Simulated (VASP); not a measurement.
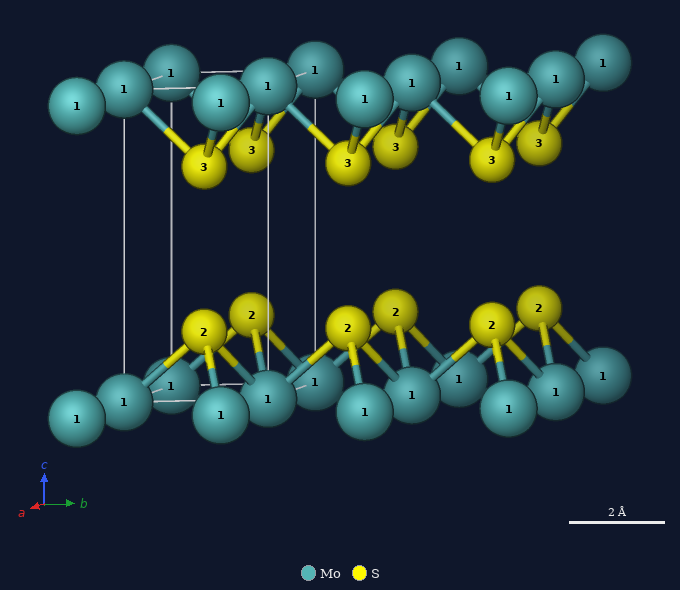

*The input geometry (ball-and-stick view of the cell of the calculation, repeated 2 × 3 × 1, seen slightly off an axis; atoms are numbered from 1 in the order of the input).*

Near neighbours in the crystal (not all of them lie inside the picture): Mo has 6 S at 2.39 Å; S has 3 Mo at 2.39 Å.

# Single-point calculation of MoS2

System: MoS2 (P-6m2, 3 atoms in the cell).
Method: DFT, plane waves, PAW, settings varied from a PBE run (VASP 6.6.1).

The structure derives from a Materials Project entry. The geometry comes from this level: r2scan-rvv10 (a point of a series of strains).

INCAR:
```
ENCUT = 520.000000
SIGMA = 0.020000
EDIFF = 1.00e-07
PREC = Accurate
IBRION = -1
ISIF = 2
ISMEAR = -1
NBANDS = 20
NSW = 0
LASPH = .TRUE.
LCHARG = .FALSE.
LWAVE = .FALSE.
LREAL = .FALSE.
METAGGA = RSCAN
ADDGRID = .TRUE.
NELM = 73
```

KPOINTS:
```
KPOINTS created by Atomic Simulation Environment
0
Gamma
12 12 4
0 0 0
```

POSCAR:
```
Mo S
 1.0000000000000000
     3.1059543043976761    0.0000000000000000    0.0000000000000000
    -1.5529771521988380    2.6898353306020124    0.0000000000000000
     0.0000000000000000    0.0000000000000000    6.6704083680000004
 Mo  S
   1   2
Cartesian
  0.0000000000000000 -0.0000000000000001  0.0000000000000000
 -0.0000000000000001  1.7932235537346748  1.5751965696521610
 -0.0000000000000001  1.7932235537346748  5.0952117983478384
```

Hardware: 1 CPU thread, shared host.

Command:
```bash
mpirun -np 1 vasp_std
```

OSZICAR:
```
N       E                     dE             d eps       ncg     rms          rms(c)
DAV:   1     0.141042740408E+03    0.14104E+03   -0.13645E+04  2288   0.124E+03
DAV:   2    -0.655672222104E+02   -0.20661E+03   -0.20099E+03  2848   0.325E+02
DAV:   3    -0.730600035281E+02   -0.74928E+01   -0.74269E+01  2804   0.580E+01
DAV:   4    -0.731489077591E+02   -0.88904E-01   -0.88858E-01  2780   0.670E+00
DAV:   5    -0.731503751465E+02   -0.14674E-02   -0.14673E-02  2888   0.831E-01    0.281E+01
DAV:   6    -0.638635157776E+02    0.92869E+01   -0.96485E+00  2432   0.242E+01    0.931E+00
DAV:   7    -0.637287998837E+02    0.13472E+00   -0.20611E+00  2376   0.880E+00    0.552E+00
DAV:   8    -0.636931770110E+02    0.35623E-01   -0.47190E-01  2652   0.422E+00    0.244E+00
DAV:   9    -0.636935191494E+02   -0.34214E-03   -0.48108E-02  2576   0.147E+00    0.433E-01
DAV:  10    -0.636926221109E+02    0.89704E-03   -0.56163E-03  2644   0.533E-01    0.212E-01
DAV:  11    -0.636926850043E+02   -0.62893E-04   -0.53408E-04  2616   0.152E-01    0.775E-02
DAV:  12    -0.636926898580E+02   -0.48537E-05   -0.10742E-04  2644   0.715E-02    0.324E-02
DAV:  13    -0.636927076946E+02   -0.17837E-04   -0.33660E-05  2508   0.476E-02    0.141E-02
DAV:  14    -0.636927075980E+02    0.96597E-07   -0.19142E-06  2784   0.925E-03    0.998E-03
DAV:  15    -0.636927079739E+02   -0.37593E-06   -0.35044E-07  2576   0.444E-03    0.130E-03
DAV:  16    -0.636927079910E+02   -0.17145E-07   -0.14518E-08  1720   0.847E-04
   1 F= -.63692708E+02 E0= -.63692708E+02  d E =-.107012E-10
```

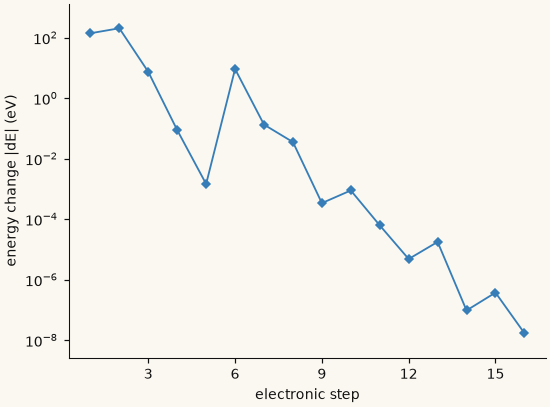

*Convergence of the self-consistent field: energy change |dE| against the electronic step.*

It takes 16 electronic steps. The density is held fixed in the first few steps, and dE rises again when its update begins.

Parts of OUTCAR:
```
k-points           NKPTS =     57   k-points in BZ     NKDIM =     57   number of bands    NBANDS=     20

   NELECT =      26.0000    total number of electrons

   dimension x,y,z NGX =    24 NGY =   24 NGZ =   50
   dimension x,y,z NGXF=    48 NGYF=   48 NGZF=  100

  energy-cutoff  :      520.00
  volume of cell :       55.73
      direct lattice vectors                 reciprocal lattice vectors
     3.105954304  0.000000000  0.000000000     0.321962238  0.185884985  0.000000000
    -1.552977152  2.689835331  0.000000000     0.000000000  0.371769970  0.000000000
     0.000000000  0.000000000  6.670408368     0.000000000  0.000000000  0.149915859

 k-points in reciprocal lattice and weights: KPOINTS created by Atomic Simulation Env
   0.00000000  0.00000000  0.00000000       0.002
   0.08333333 -0.00000000  0.00000000       0.010
   0.16666667  0.00000000  0.00000000       0.010
   0.25000000  0.00000000  0.00000000       0.010
   0.33333333 -0.00000000  0.00000000       0.010
   0.41666667 -0.00000000  0.00000000       0.010
   0.50000000  0.00000000  0.00000000       0.005
   0.08333333  0.08333333  0.00000000       0.010
   0.16666667  0.08333333  0.00000000       0.021
   0.25000000  0.08333333  0.00000000       0.021
   0.33333333  0.08333333  0.00000000       0.021
   0.41666667  0.08333333  0.00000000       0.021
   0.16666667  0.16666667  0.00000000       0.010
   0.25000000  0.16666667  0.00000000       0.021
   0.33333333  0.16666667  0.00000000       0.021
   0.41666667  0.16666667  0.00000000       0.010
   0.25000000  0.25000000  0.00000000       0.010
   0.33333333  0.25000000  0.00000000       0.021
   0.33333333  0.33333333  0.00000000       0.003
   0.00000000  0.00000000  0.25000000       0.003
   0.08333333 -0.00000000  0.25000000       0.021
   0.16666667  0.00000000  0.25000000       0.021
   0.25000000  0.00000000  0.25000000       0.021
   0.33333333 -0.00000000  0.25000000       0.021
   0.41666667 -0.00000000  0.25000000       0.021
   0.50000000  0.00000000  0.25000000       0.010
   0.08333333  0.08333333  0.25000000       0.021
   0.16666667  0.08333333  0.25000000       0.042
   0.25000000  0.08333333  0.25000000       0.042
   0.33333333  0.08333333  0.25000000       0.042
   0.41666667  0.08333333  0.25000000       0.042
   0.16666667  0.16666667  0.25000000       0.021
   0.25000000  0.16666667  0.25000000       0.042
   0.33333333  0.16666667  0.25000000       0.042
   0.41666667  0.16666667  0.25000000       0.021
   0.25000000  0.25000000  0.25000000       0.021
   0.33333333  0.25000000  0.25000000       0.042
   0.33333333  0.33333333  0.25000000       0.007
   0.00000000  0.00000000  0.50000000       0.002
   0.08333333 -0.00000000  0.50000000       0.010
   0.16666667  0.00000000  0.50000000       0.010
   0.25000000  0.00000000  0.50000000       0.010
   0.33333333 -0.00000000  0.50000000       0.010
   0.41666667 -0.00000000  0.50000000       0.010
   0.50000000  0.00000000  0.50000000       0.005
   0.08333333  0.08333333  0.50000000       0.010
   0.16666667  0.08333333  0.50000000       0.021
   0.25000000  0.08333333  0.50000000       0.021
   0.33333333  0.08333333  0.50000000       0.021
   0.41666667  0.08333333  0.50000000       0.021
   0.16666667  0.16666667  0.50000000       0.010
   0.25000000  0.16666667  0.50000000       0.021
   0.33333333  0.16666667  0.50000000       0.021
   0.41666667  0.16666667  0.50000000       0.010
   0.25000000  0.25000000  0.50000000       0.010
   0.33333333  0.25000000  0.50000000       0.021
   0.33333333  0.33333333  0.50000000       0.003

 E-fermi :   6.8100

 k-point     1 :       0.0000    0.0000    0.0000
  band No.  band energies     occupation
      1     -56.5913      2.00000
      2     -30.0822      2.00000
      3     -29.7663      2.00000
      4     -29.7663      2.00000
      5      -8.9401      2.00000
      6      -7.4159      2.00000
      7      -0.2703      2.00000
      8       3.4591      2.00000
      9       3.4591      2.00000
     10       4.6720      2.00000
     11       4.6720      2.00000
     12       4.8023      2.00000
     13       5.4503      2.00000
     14       9.2855      0.00000
     15       9.2855      0.00000
     16       9.3958      0.00000
     17       9.3958      0.00000
     18      13.1519      0.00000
     19      14.6152      0.00000
     20      16.4439      0.00000

 k-point     2 :       0.0833   -0.0000    0.0000
  band No.  band energies     occupation
      1     -56.5875      2.00000
      2     -30.0751      2.00000
      3     -29.8012      2.00000
      4     -29.7742      2.00000
      5      -8.8224      2.00000
      6      -7.3685      2.00000
      7      -0.1373      2.00000
      8       3.2012      2.00000
      9       3.5798      2.00000
     10       3.9713      2.00000
     11       4.4865      2.00000
     12       5.2954      2.00000
     13       5.4568      2.00000
     14       9.0147      0.00000
     15       9.1866      0.00000
     16       9.2644      0.00000
     17       9.4831      0.00000
     18      13.6558      0.00000
     19      14.7735      0.00000
     20      16.9305      0.00000

 k-point     3 :       0.1667    0.0000    0.0000
  band No.  band energies     occupation
      1     -56.5772      2.00000
      2     -30.0558      2.00000
      3     -29.8954      2.00000
      4     -29.7954      2.00000
      5      -8.4867      2.00000
      6      -7.2338      2.00000
      7       0.2043      2.00000
      8       2.5985      2.00000
      9       3.1610      2.00000
     10       3.9139      2.00000
     11       4.0516      2.00000
     12       5.3810      2.00000
     13       5.3856      2.00000
     14       8.3438      0.00000
     15       8.9678      0.00000
     16       9.2522      0.00000
     17       9.9295      0.00000
     18      14.3732      0.00000
     19      15.4870      0.00000
     20      16.7224      0.00000

 k-point     4 :       0.2500    0.0000    0.0000
  band No.  band energies     occupation
      1     -56.5631      2.00000
      2     -30.0293      2.00000
      3     -30.0221      2.00000
      4     -29.8244      2.00000
      5      -7.9863      2.00000
      6      -7.0352      2.00000
      7       0.5147      2.00000
      8       2.0095      2.00000
      9       2.3634      2.00000
     10       3.5665      2.00000
     11       4.3728      2.00000
     12       5.0510      2.00000
     13       5.0918      2.00000
     14       8.0716      0.00000
     15       8.6988      0.00000
     16       9.7188      0.00000
     17      10.3792      0.00000
     18      14.4019      0.00000
     19      15.6282      0.00000
     20      16.1794      0.00000

 k-point     5 :       0.3333   -0.0000    0.0000
  band No.  band energies     occupation
      1     -56.5489      2.00000
      2     -30.1465      2.00000
      3     -30.0027      2.00000
      4     -29.8532      2.00000
      5      -7.4174      2.00000
      6      -6.8159      2.00000
      7       0.3721      2.00000
      8       1.6503      2.00000
      9       1.7492      2.00000
     10       3.1595      2.00000
     11       4.6680      2.00000
     12       4.8111      2.00000
     13       4.8682      2.00000
     14       8.3263      0.00000
     15       8.6072      0.00000
     16      10.2759      0.00000
     17      10.6955      0.00000
     18      14.0561      0.00000
     19      14.4571      0.00000
     20      15.3326      0.00000

 [... the levels of 51 k-points are left out ...]

 k-point    57 :       0.3333    0.3333    0.5000
  band No.  band energies     occupation
      1     -56.5276      2.00000
      2     -30.1436      2.00000
      3     -30.0888      2.00000
      4     -29.9627      2.00000
      5      -6.4807      2.00000
      6      -6.3118      2.00000
      7       0.2019      2.00000
      8       1.1654      2.00000
      9       1.7754      2.00000
     10       2.6334      2.00000
     11       2.8335      2.00000
     12       3.2430      2.00000
     13       6.1642      2.00000
     14       8.1945      0.00000
     15       8.9712      0.00000
     16      10.3412      0.00000
     17      11.4545      0.00000
     18      14.6671      0.00000
     19      15.2467      0.00000
     20      15.2877      0.00000

  Total        2.3312524      2.3312524      0.5996468      0.0000000      0.0000000      0.0000000
  in kB       67.0234380     67.0234380     17.2398267      0.0000000      0.0000000      0.0000000
  external PRESSURE =      50.4289009 kB  Pullay stress =       0.0000000 kB

 POSITION                                       TOTAL-FORCE (eV/Angst)
 -----------------------------------------------------------------------------------
      0.00000      0.00000      0.00000         0.000000      0.000000      0.000000
      0.00000      1.79322      1.57520        -0.000000      0.000000     -0.085422
      0.00000      1.79322      5.09521         0.000000     -0.000000      0.085422
 -----------------------------------------------------------------------------------
    total drift:                               -0.000000      0.000000     -0.000000

  FREE ENERGIE OF THE ION-ELECTRON SYSTEM (eV)
  ---------------------------------------------------
  free  energy   TOTEN  =       -63.6927079910 eV

  energy  without entropy=      -63.6927079910  energy(sigma->0) =      -63.69270799
```

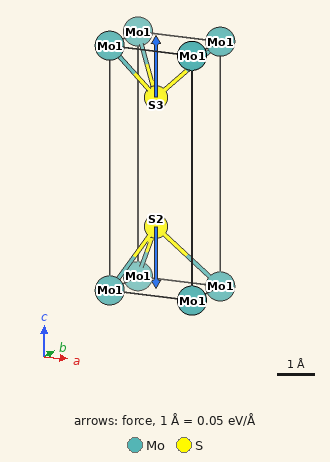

*Forces on the atoms as blue arrows (ball-and-stick view of the cell of the calculation, seen slightly off an axis; atoms are numbered from 1 in the order of the input).*

The largest act on S2, S3 (0.09 eV/Å). The geometry is not a stationary point of this energy.

Key numbers:

- outcome: converged
- space group (tolerance 0.01 Å): P-6m2 (187)
- electrons treated: 26
- free energy: −63.6927 eV
- Fermi energy: 6.810 eV
- band gap: 1.39 eV
- pressure: 5.04 GPa
- largest force (length of the vector): 0.085 eV/Å
- wall time: 2.1 min
- peak memory: 0.29 GiB

Settings chosen away from the usual ones: METAGGA = RSCAN; GGA = null; ADDGRID = .TRUE.; NELM = 73.

Hardware used: one MPI rank of Intel Xeon Platinum 8488C. The machine was shared with other jobs.
